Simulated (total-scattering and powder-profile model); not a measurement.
# When intensities mislead: texture in CoAsS

CoAsS, monoclinic, space group P2/m (No. 10), with a = 4.792 Å, b = 3.381 Å, c = 5.627 Å and β = 94.5° (computed by DFT). The lines were simulated for Cu Kα₁ and Kα₂ radiation, once for crystallites that point in all directions alike and once for a sample with a preferred orientation. Lines that stand closer than their width are drawn as one, and each pattern is scaled to its own strongest.

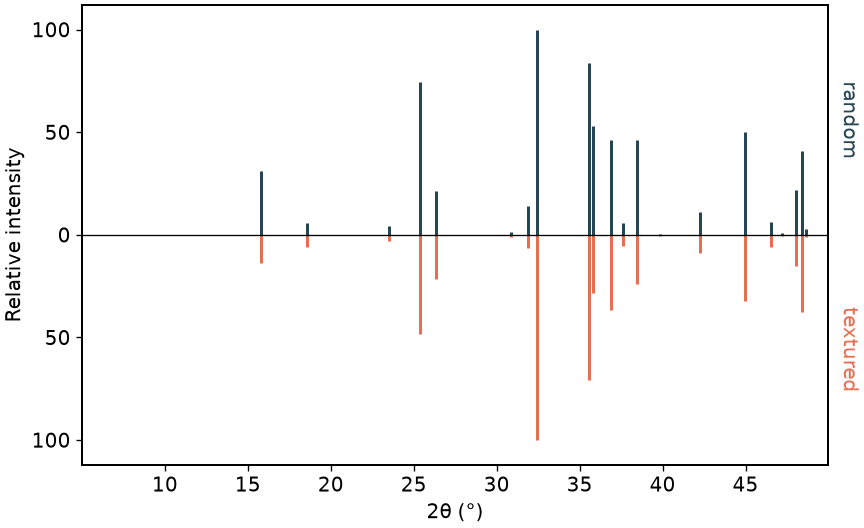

The clearest sign is the peak at 25.4°, (101): 74 % of the strongest in the random powder, 48 % in the textured one. The texture follows the March–Dollase function with parameter 1.2, over 1: crystallites lie mostly with (001) planes standing on the sample's surface, as needles do, and reflections of planes near to (001) lose. All lines stay in place. Only the intensities mislead, for instance when they are used to find atomic positions or phase fractions. Whether CoAsS takes this structure at room conditions isn't tested here.

Measured cost of a run of the study that this comes from (pymatgen, X-ray powder pattern, CoAsS): 1.1 s on 1 thread of AMD EPYC 9R45 (Zen 5), shared host.
